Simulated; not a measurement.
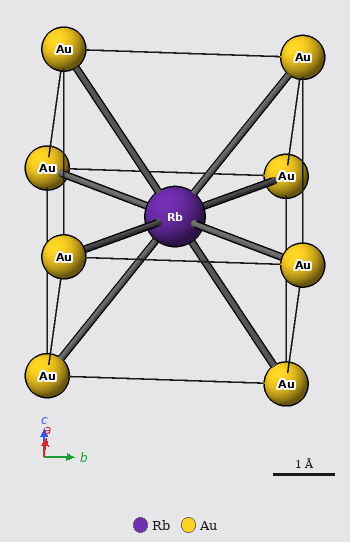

**Figure 1.** The input geometry (ball-and-stick view of the cell of the calculation, seen at an oblique angle). Near neighbours in the crystal (not all of them lie inside the picture): Rb has 8 Au at 3.44 Å; Au has 8 Rb at 3.44 Å.

**RbAu: phonon calculation**

RbAu (2 atoms in the cell), computed with DFT, r2SCAN, PAW with the program's default frozen-core files, scalar-relativistic; harmonic phonons by finite displacements, no spin polarisation.

The structure derives from an entry of the Crystallography Open Database. It belongs to a series of runs on one base structure; here: zone-centre phonons by PAW under 2 GPa.

**Input file**
```yaml
crystal:
  lattice:
    - [3.96925050673, 0.0, 0.0]
    - [0.0, 3.96925050673, 0.0]
    - [0.0, 0.0, 3.96925050673]
  atoms:
    - { symbol: Rb, position: [0.5, 0.5, 0.5] }
    - { symbol: Au, position: [0.0, 0.0, 0.0] }
kpoints:
  mp_grid: { grid: [6, 6, 6] }
scf:
  occupations: { method: fixed }
hamiltonian:
  xc: r2scan
  pseudopotentials: { kind: paw }
phonons:
  supercell: [1, 1, 1]
```

Launched with:
```bash
dft run input.yaml --threads 1 --pin off --max-ram 3072MiB --backend cpu --events-out ev --progress --plain --runs-dir out
```

**Output**
```
Engine: dft, x86_64-unknown-linux-gnu
Pseudopotentials: kind: paw
Pseudopotential: Rb, paw, valence charge 9, recommended cutoff 500 eV (meta_gga), Rb.paw
Pseudopotential: Au, paw, valence charge 19, recommended cutoff 500 eV (meta_gga), Au.paw
Functional definition: r2SCAN
  parameter k0 = 0.174
  parameter k1 = 0.065
  parameter a1 = 4.9479
  exchange = r2scan_x(k0 = k0, k1 = k1, a1 = a1)
  correlation = r2scan_c
Crystal: 2 atoms, lattice volume = 62.535 Å³
Basis set: ecut = 500 eV, 1575 PW (Γ), exchange–correlation on 240×240×240 points (512 copies of the dense FFT grid, shifted against one another)
Bands: 18, of which v1, the nominal top of the filled ones, is band 14 counted from 1 (13 counted from 0)
Symmetry: 48 space group operations
k-points: 20 of 216
Non-local potential: Rb, projectors of the file, l = 0: 3, l = 1: 2, l = 2: 2
Non-local potential: Au, projectors of the file, l = 0: 3, l = 1: 2, l = 2: 2, l = 3: 1
PAW form: soft (Blöchl's): semilocal exchange-correlation on the pseudo side does not see the compensation charge
PAW frozen core: Rb, regenerated for the run's functional (the file was generated under x = pbe(κ = 0.804, μ = 0.2195149727645171), c = pbe(β = 0.06672455060314922))
PAW frozen core: Au, regenerated for the run's functional (the file was generated under x = pbe(κ = 0.804, μ = 0.2195149727645171), c = pbe(β = 0.06672455060314922))
PAW one-centre angular grid: Rb, 302 points (default); XC on 160 Gauss nodes
PAW one-centre angular grid: Au, 590 points (default); XC on 160 Gauss nodes
Initial density: superposition of atomic densities (neutral atoms: chi_scale 0, normalization atom), corrected by the library's trained network
Initial wavefunctions: pseudopotential atomic-orbital guess
Functional: x = r2scan, c = r2scan; τ floored in thin density (d = 2e-4 eV/Å³)
SCF iter   1: F=—  HF=-16442.068345 eV  |F-HF|=—  |Δ(HF+E_count)|=         —  Δρ=8.85e-3  dr2=7.66e-2  dr2_τ=2.72e-2  ethr=1.77e-3  ⟨swp⟩=5.0  Hψ=1576  notcnv=0  defer=37
preconditioner: auto → Resta (q_TF=auto, 2.386 Å⁻¹)  ε∞=4.7  [insulator: Δε(μ)=0.341 eV  Ē_g=10.418 eV  n_scr=18 (ndim 8)  ℏωp=19.9 eV  f_vac=0.004  ε∞_Penn≈4.7]
SCF iter   2: F=—  HF=-16442.071216 eV  |F-HF|=—  |Δ(HF+E_count)|=   2.87e-3  Δρ=2.96e-3  dr2=6.21e-3  dr2_τ=2.16e-3  ethr=2.73e-4  ⟨swp⟩=2.1  Hψ=659  notcnv=0  defer=39
SCF iter   3: F=—  HF=-16442.070831 eV  |F-HF|=—  |Δ(HF+E_count)|=   3.85e-4  Δρ=1.43e-3  dr2=1.21e-3  dr2_τ=1.01e-4  ethr=2.22e-5  ⟨swp⟩=2.2  Hψ=521  notcnv=0  defer=39
SCF iter   4: F=—  HF=-16442.070820 eV  |F-HF|=—  |Δ(HF+E_count)|=   1.10e-5  Δρ=2.61e-4  dr2=4.36e-5  dr2_τ=2.61e-6  ethr=4.32e-6  ⟨swp⟩=2.0  Hψ=683  notcnv=0  defer=39
SCF iter   5: F=—  HF=-16442.070837 eV  |F-HF|=—  |Δ(HF+E_count)|=   1.63e-5  Δρ=5.11e-5  dr2=1.20e-6  dr2_τ=1.54e-7  ethr=1.56e-7  ⟨swp⟩=2.8  Hψ=609  notcnv=0  defer=37
SCF iter   6: F=—  HF=-16442.070845 eV  |F-HF|=—  |Δ(HF+E_count)|=   8.40e-6  Δρ=9.75e-6  dr2=7.28e-8  dr2_τ=1.00e-8  ethr=4.28e-9  ⟨swp⟩=2.0  Hψ=540  notcnv=0  defer=13
SCF iter   7: F=—  HF=-16442.070845 eV  |F-HF|=—  |Δ(HF+E_count)|=   5.63e-8  Δρ=2.15e-6  dr2=2.66e-9  dr2_τ=1.83e-10  ethr=2.60e-10  ⟨swp⟩=2.6  Hψ=567  notcnv=0  defer=13
SCF iter   8: F=—  HF=-16442.070845 eV  |F-HF|=—  |Δ(HF+E_count)|=   3.87e-9  Δρ=3.97e-7  dr2=7.75e-11  dr2_τ=1.85e-11  ethr=9.52e-12  ⟨swp⟩=2.5  Hψ=586  notcnv=0  defer=13
SCF iter   9: F=-16442.070845 eV  HF=-16442.070845 eV  |F-HF|=3.64e-12  |Δ(HF+E_count)|=  7.64e-11  Δρ=1.01e-7  dr2=9.07e-12  dr2_τ=1.27e-12  ethr=1.00e-12  ⟨swp⟩=8.5  Hψ=1840  notcnv=0
SCF 1 converged in 9 iterations: F = -16442.070845 eV  dr2 = 9.07e-12
  greatest PAW one-centre occupation: 1.002 electrons in one spin orbital (limit 2), on the Au atom at site 1 (counted from 0), in its partial waves of l = 0
Initial density: handed on by an earlier stage of this run
Initial wavefunctions: those handed on with the density
iter 1 solved again at ethr=1.00e-12 eV; its pass at ethr=3.10e-3 eV (dr2=9.12e-12 eV) is discarded
SCF iter   1: F=—  HF=-16442.070845 eV  |F-HF|=—  |Δ(HF+E_count)|=         —  Δρ=1.01e-7  dr2=9.10e-12  dr2_τ=1.28e-12  ethr=1.00e-12  ⟨swp⟩=2.4  Hψ=1724  notcnv=0
preconditioner: auto → Resta (q_TF=auto, 2.386 Å⁻¹)  ε∞=4.7  [insulator: Δε(μ)=0.274 eV  Ē_g=10.300 eV  n_scr=18 (ndim 8)  ℏωp=19.9 eV  f_vac=0.007  ε∞_Penn≈4.7]
SCF iter   2: F=-16442.070845 eV  HF=-16442.070845 eV  |F-HF|=3.64e-12  |Δ(HF+E_count)|=  3.64e-12  Δρ=3.76e-8  dr2=9.96e-13  dr2_τ=1.84e-13  ethr=1.00e-12  ⟨swp⟩=4.0  Hψ=1090  notcnv=0
SCF 2 converged in 2 iterations: F = -16442.070845 eV  dr2 = 9.96e-13
Symmetry: 6 space group operations
k-points: 32 of 216 (time reversal used)
iter 1 solved again at ethr=1.95e-7 eV; its pass at ethr=3.10e-3 eV (dr2=5.47e-5 eV) is discarded
SCF iter   1: F=—  HF=-16442.070843 eV  |F-HF|=—  |Δ(HF+E_count)|=         —  Δρ=3.64e-5  dr2=1.86e-6  dr2_τ=6.39e-8  ethr=1.95e-7  ⟨swp⟩=3.0  Hψ=3061  notcnv=0  defer=56
SCF iter   2: F=—  HF=-16442.070840 eV  |F-HF|=—  |Δ(HF+E_count)|=   3.26e-6  Δρ=1.15e-5  dr2=1.32e-7  dr2_τ=4.13e-8  ethr=6.63e-9  ⟨swp⟩=2.0  Hψ=743  notcnv=0  defer=32
SCF iter   3: F=—  HF=-16442.070840 eV  |F-HF|=—  |Δ(HF+E_count)|=   1.28e-7  Δρ=4.79e-6  dr2=2.30e-8  dr2_τ=1.46e-9  ethr=4.71e-10  ⟨swp⟩=2.5  Hψ=762  notcnv=0  defer=32
SCF iter   4: F=—  HF=-16442.070840 eV  |F-HF|=—  |Δ(HF+E_count)|=   1.41e-8  Δρ=2.01e-6  dr2=2.78e-9  dr2_τ=2.81e-10  ethr=8.23e-11  ⟨swp⟩=2.0  Hψ=860  notcnv=0  defer=32
SCF iter   5: F=—  HF=-16442.070840 eV  |F-HF|=—  |Δ(HF+E_count)|=   1.28e-9  Δρ=4.89e-7  dr2=2.16e-10  dr2_τ=9.60e-12  ethr=9.93e-12  ⟨swp⟩=2.0  Hψ=744  notcnv=0  defer=32
SCF iter   6: F=—  HF=-16442.070840 eV  |F-HF|=—  |Δ(HF+E_count)|=  1.46e-11  Δρ=1.57e-7  dr2=2.53e-11  dr2_τ=1.22e-12  ethr=1.00e-12  ⟨swp⟩=2.2  Hψ=735  notcnv=0  defer=32
SCF iter   7: F=—  HF=-16442.070840 eV  |F-HF|=—  |Δ(HF+E_count)|=  3.64e-12  Δρ=7.02e-8  dr2=6.37e-12  dr2_τ=1.08e-13  ethr=1.00e-12  ⟨swp⟩=6.0  Hψ=2635  notcnv=0
SCF iter   8: F=-16442.070840 eV  HF=-16442.070840 eV  |F-HF|=3.64e-12  |Δ(HF+E_count)|=  3.64e-12  Δρ=1.64e-8  dr2=4.06e-13  dr2_τ=8.82e-15  ethr=1.00e-12  ⟨swp⟩=5.0  Hψ=2205  notcnv=0
SCF 3 converged in 8 iterations: F = -16442.070840 eV  dr2 = 4.06e-13
iter 1 solved again at ethr=9.86e-9 eV; its pass at ethr=3.10e-3 eV (dr2=2.76e-6 eV) is discarded
SCF iter   1: F=—  HF=-16442.070839 eV  |F-HF|=—  |Δ(HF+E_count)|=         —  Δρ=3.63e-5  dr2=1.85e-6  dr2_τ=6.22e-8  ethr=9.86e-9  ⟨swp⟩=3.8  Hψ=3130  notcnv=0  defer=63
SCF iter   2: F=—  HF=-16442.070840 eV  |F-HF|=—  |Δ(HF+E_count)|=   6.43e-7  Δρ=1.16e-5  dr2=1.30e-7  dr2_τ=3.96e-8  ethr=6.60e-9  ⟨swp⟩=2.0  Hψ=748  notcnv=0  defer=63
SCF iter   3: F=—  HF=-16442.070840 eV  |F-HF|=—  |Δ(HF+E_count)|=   1.25e-7  Δρ=4.79e-6  dr2=2.36e-8  dr2_τ=1.45e-9  ethr=4.66e-10  ⟨swp⟩=2.3  Hψ=778  notcnv=0  defer=63
SCF iter   4: F=—  HF=-16442.070840 eV  |F-HF|=—  |Δ(HF+E_count)|=   1.45e-8  Δρ=1.77e-6  dr2=1.94e-9  dr2_τ=2.80e-10  ethr=8.44e-11  ⟨swp⟩=2.0  Hψ=856  notcnv=0  defer=63
SCF iter   5: F=—  HF=-16442.070840 eV  |F-HF|=—  |Δ(HF+E_count)|=  9.68e-10  Δρ=4.73e-7  dr2=1.82e-10  dr2_τ=6.97e-12  ethr=6.92e-12  ⟨swp⟩=2.1  Hψ=749  notcnv=0  defer=63
SCF iter   6: F=—  HF=-16442.070840 eV  |F-HF|=—  |Δ(HF+E_count)|=  2.18e-11  Δρ=1.27e-7  dr2=1.85e-11  dr2_τ=2.82e-13  ethr=1.00e-12  ⟨swp⟩=1.9  Hψ=755  notcnv=0  defer=63
SCF iter   7: F=-16442.070840 eV  HF=-16442.070840 eV  |F-HF|=7.28e-12  |Δ(HF+E_count)|=  1.46e-11  Δρ=5.04e-8  dr2=3.23e-12  dr2_τ=1.18e-13  ethr=1.00e-12  ⟨swp⟩=6.0  Hψ=2507  notcnv=0
SCF 4 converged in 7 iterations: F = -16442.070840 eV  dr2 = 3.23e-12
SCF converged after 2 iterations
Free energy (F): -16442.070845 eV
Harris-Foulkes:  -16442.070845 eV  (|F-HF|=3.64e-12)
Internal energy: -16442.070845 eV  (E = F + TS)
E sigma→0 (E₀):  -16442.070845 eV
Fermi energy:    8.393386 eV
--- Per-component energies (eV) ---
  E_band       = -484.603119
  E_kinetic    = 803.815755
  E_local      = -3328.924069  (includes V_loc(G=0)·N_el)
  E_nonlocal   = 246.492867
  E_hartree    = 1319.676739
  E_xc         = -343.935329
  E_vxc        = -460.492331  (∫ρ·V_xc dr)
  E_paw        = -12366.604853  (= ΣΔE_a)
  E_vpaw       = -415.062038  (= ΣTr[D̂ρ^β])
  E_aug_tail   = 0.000695  (compensation charges beyond the density's cutoff)
  E_vtau       = 30.212557  (kinetic-family band-sum trace: ∫τ·v_τ [+ j·A + Jᵃ·Aᵃ] dr)
  E_ewald      = -2772.269399
  E_core_change = -0.323251  (= ΣΔE_core)
  E_smearing   = -0.000000  (= −TS)
  E_closure    = 0.000000  (closes the sum)
  Σ components = -16442.070845   (vs F -16442.070845, Δ=0.00e0)
--- Forces (eV/Å), atoms counted from 1 ---
  atom   1  Rb     0.00000000    -0.00000000     0.00000000
  atom   2  Au     0.00000000    -0.00000000     0.00000000
  max |Σ_I F_I| component: 2.08e-29 eV/Å
--- Band table (eV; the first three rows and the last of 20) ---
  k-point 0: bands = ["-98.0361", "-48.9059", "-48.9059", "-48.9059", "-19.7949", "-3.1851", "-3.1851", "-3.1851", "4.0141", "4.7884", "4.7884", "5.4080", "5.4080", "5.4080", "13.3416", "13.3416", "15.3511", "15.3511"]
  k-point 1: bands = ["-98.0361", "-48.9063", "-48.9059", "-48.9059", "-19.7865", "-3.3406", "-3.1773", "-3.1773", "4.3940", "4.8186", "4.9334", "5.3919", "5.3919", "5.4189", "12.4134", "13.3046", "14.7453", "14.7453"]
  k-point 2: bands = ["-98.0361", "-48.9071", "-48.9058", "-48.9058", "-19.7696", "-3.6278", "-3.1617", "-3.1617", "4.8803", "4.9862", "5.3616", "5.3616", "5.4408", "5.6548", "10.1645", "13.2248", "13.9175", "13.9175"]
  k-point 19: bands = ["-98.0360", "-48.9073", "-48.9073", "-48.9073", "-19.7012", "-3.5595", "-3.5595", "-3.5595", "5.2440", "5.2440", "5.2440", "5.7283", "5.7283", "8.3934", "9.9740", "9.9740", "9.9740", "17.6658"]
--- Phonons: 2 displaced members + reference (amplitude 0.0025 Å, Σ member SCF iterations 15) ---
  symmetry images taken by strict's conditions (phonons.symmetry_images: auto; settled by no image being taken that strict refuses)
  ASR residual: 1.063e-3 → 0.000e0 eV/Å²; symmetrization residual: 9.724e-4 eV/Å²
  largest component of a force at the reference: 1.1e-29 eV/Å
  ASR residual per site (eV/Å²): 1.06e-3 1.65e-4
  Γ frequencies (cm⁻¹): 0.00 0.00 0.00 86.69 86.69 86.69
  density of states and harmonic sums: on the 16×16×16 q-mesh, interpolated from the force constants of a 1×1×1 supercell (no non-analytic term)
  largest difference from the sums on the solved wave vectors: F 7.62e-1 eV, S 1.02e-3 and C_V 2.58e-4 eV/K
  zero-point energy: 0.021928 eV/cell   skipped modes (ω ≤ 0): 3   left out of the sums: 1.22e-4 of the cell's modes: C_V's classical limit lies that fraction below 3 k_B per atom; for a crystal, a wire or a layer, F and S can be off by more, and a phonons.interpolated_qmesh denser along its periods is the remedy for the sampling
```

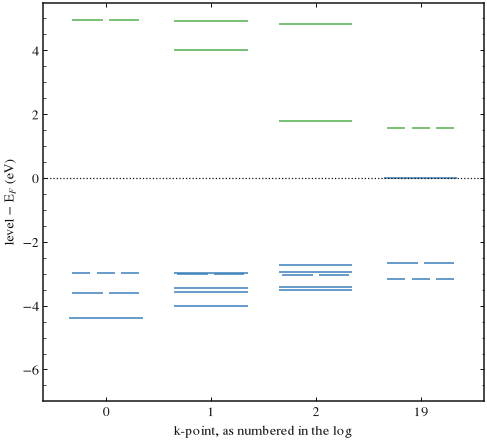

**Figure 2.** Kohn–Sham levels near the Fermi level (dotted) at the few k-points that the log prints; levels within 0.02 eV of each other stand side by side. Among these points the highest filled and lowest empty levels are 1.58 eV apart; the gap on the full mesh, 0.27 eV, has an edge at a point that isn't printed.

**Summary**

- outcome: converged
- space group (tolerance 0.01 Å): Pm-3m (221)
- electrons treated: 28
- free energy: −16442.0708 eV
- Fermi energy: 8.393 eV
- gap on the k-point mesh: 0.27 eV
- largest force (length of the vector): under 0.001 eV/Å
- hardware: 1 thread of Intel Xeon (Granite Rapids), 64 GiB of memory available, shared host
- wall time: 24 s
- peak memory: 1.2 GiB

**Notes**

Spin–orbit coupling is left out, which matters for Au.
